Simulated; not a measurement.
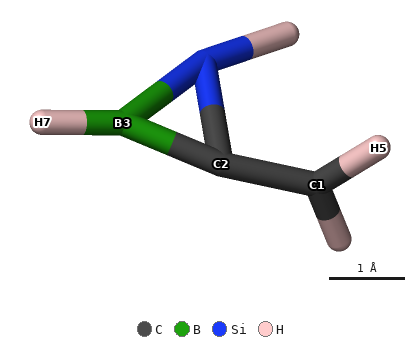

*The input geometry (stick view, seen at a tilt; atoms are numbered from 1 in the order of the input).*

## Single-point calculation, with input and output: C₂H₄BSi (charge +1)

The run: single-point calculation of C₂H₄BSi, charge +1. Method and program: RHF-CCSD(T), frozen core/def2-TZVPP.

The geometry is a randomly displaced structure. Figures and captions count atoms from 1; the log counts them from 0 in places.

**Log**
```
Functional definition: HF
  name "HF"
  cite "Fock, Z. Phys. 61, 126 (1930) doi:10.1007/BF01340294"
  parent pbe
  exchange = exact_x
  correlation = 0
1118 factors; integrals over basis functions are off by at most 8.0e-4 eV
mean field evaluation 1: about -10640.4426 eV, gradient 5.2e1 eV
mean field evaluation 2: about -10640.7434 eV, gradient 5.1e1 eV
mean field evaluation 4: about -10648.7094 eV, gradient 5.0e0 eV
mean field evaluation 8: about -10648.8732 eV, gradient 6.8e-1 eV
mean field evaluation 16: about -10648.8774 eV, gradient 2.4e-6 eV
mean field -10648.87740839 eV, -391.3390266899 hartree, gradient 2.4e-6 eV, S^2 0.000000; 0 other end points of the search recorded, 0 dependent functions left out
8 core orbitals not correlated: weight in the atoms' cores, before any rotation towards them, 1.000 or more for the frozen orbitals, at most 0.000 for the correlated occupied ones
reference -10648.87740839 eV, -391.3390266899 hartree; 9, 9 occupied and 174, 174 virtual orbitals, 1118 factors
second order -13.89760589 eV of doubles, -0.00000000 eV of singles
cycle   1  -14.14759106 eV  change   -2.5e-1 eV  update   1.0e-1
cycle   2  -14.60363166 eV  change   -4.6e-1 eV  update   3.4e-2
cycle   3  -14.71190362 eV  change   -1.1e-1 eV  update   1.9e-2
cycle   4  -14.70257436 eV  change    9.3e-3 eV  update   5.7e-3
cycle   5  -14.70264532 eV  change   -7.1e-5 eV  update   3.2e-3
cycle   6  -14.70273192 eV  change   -8.7e-5 eV  update   1.1e-3
cycle   7  -14.70231809 eV  change    4.1e-4 eV  update   4.4e-4
cycle   8  -14.70234133 eV  change   -2.3e-5 eV  update   1.8e-4
cycle   9  -14.70237273 eV  change   -3.1e-5 eV  update   5.9e-5
cycle  10  -14.70233096 eV  change    4.2e-5 eV  update   2.5e-5
cycle  11  -14.70234695 eV  change   -1.6e-5 eV  update   1.0e-5
cycle  12  -14.70234875 eV  change   -1.8e-6 eV  update   3.3e-6
```

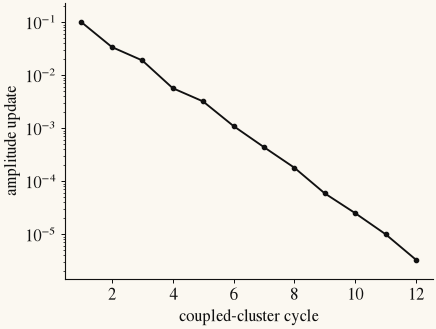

*Convergence of the coupled-cluster equations: amplitude update against the coupled-cluster cycle.*

The residual falls at every step.

```
perturbative correction -0.84766271 eV, -0.0311510299 hartree
the calculation of the forces begins
Total energy: -10664.42741985 eV, -391.9104790708 hartree
Atom 0 at    -0.784450     0.988005    -0.113745 Å, force     2.758212     1.371635     2.356501 eV/Å
Atom 1 at     0.323388     0.323992    -0.498350 Å, force     0.258429    -0.172546    -0.122939 eV/Å
Atom 2 at     1.407492    -0.622578    -0.638337 Å, force    -0.005866     0.032683    -0.099140 eV/Å
Atom 3 at     0.157205    -1.137426     0.703764 Å, force    -0.197030    -0.061613     0.112313 eV/Å
Atom 4 at    -0.733637     1.777318     0.670254 Å, force     0.145489    -0.612310    -0.518023 eV/Å
Atom 5 at    -1.679023     0.905494    -0.567077 Å, force    -3.027193    -0.609455    -1.718565 eV/Å
Atom 6 at     2.392014    -0.963038    -1.176343 Å, force     0.044276     0.046436    -0.012457 eV/Å
Atom 7 at    -0.992991    -1.202117     1.630601 Å, force     0.023683     0.005170     0.002310 eV/Å
Dipole moment:    -0.303777    -0.107651     0.334518 e Å
```

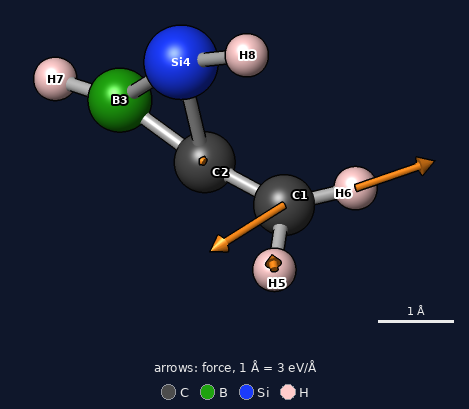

*Forces on the atoms as orange arrows (ball-and-stick view, seen at a tilt; atoms are numbered from 1 in the order of the input); the smallest are left out.*

The largest act on C1 (3.88 eV/Å); H6 (3.53 eV/Å). The geometry is not a stationary point of this energy.

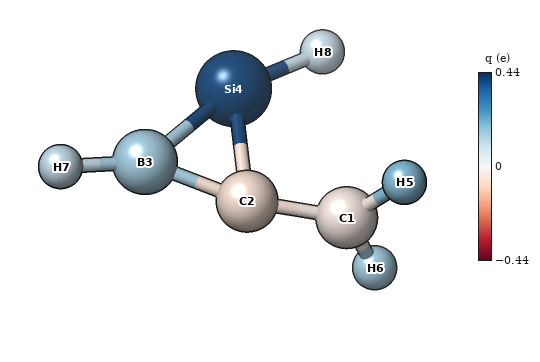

*Mulliken charges, as the colour of each atom (ball-and-stick view, seen at a tilt; atoms are numbered from 1 in the order of the input).*

By element: C −0.06 to −0.04, B +0.14, Si +0.41 and H +0.10 to +0.18 e.

This output came from the following input.

**Input**
```yaml
crystal:
  periodic: [false, false, false]
  atoms:
    - {symbol: C, position_ang: [-0.784450, 0.988005, -0.113745]}
    - {symbol: C, position_ang: [0.323388, 0.323992, -0.498350]}
    - {symbol: B, position_ang: [1.407492, -0.622578, -0.638337]}
    - {symbol: Si, position_ang: [0.157205, -1.137426, 0.703764]}
    - {symbol: H, position_ang: [-0.733637, 1.777318, 0.670254]}
    - {symbol: H, position_ang: [-1.679023, 0.905494, -0.567077]}
    - {symbol: H, position_ang: [2.392014, -0.963038, -1.176343]}
    - {symbol: H, position_ang: [-0.992991, -1.202117, 1.630601]}
basis:
  gaussian: {orbitals: def2-TZVPP}
total_charge: 1
correlation: {method: ccsd_t}
output: {forces: true}
```

**Results in brief**

| quantity | value |
| --- | --- |
| outcome | converged |
| total energy | −10664.4274 eV |
| mean-field energy | −10648.8774 eV |
| CCSD correlation | −14.7023 eV |
| (T) correction | −0.8477 eV |
| T1 diagnostic | 0.017 |
| SCF solution under orbital rotations | stable |
| largest force (length of the vector) | 3.878 eV/Å |
| hardware | 2 CPU threads, shared host |
| wall time | 94 s (CPU time 3.1 min) |
| peak memory | 3.8 GiB |
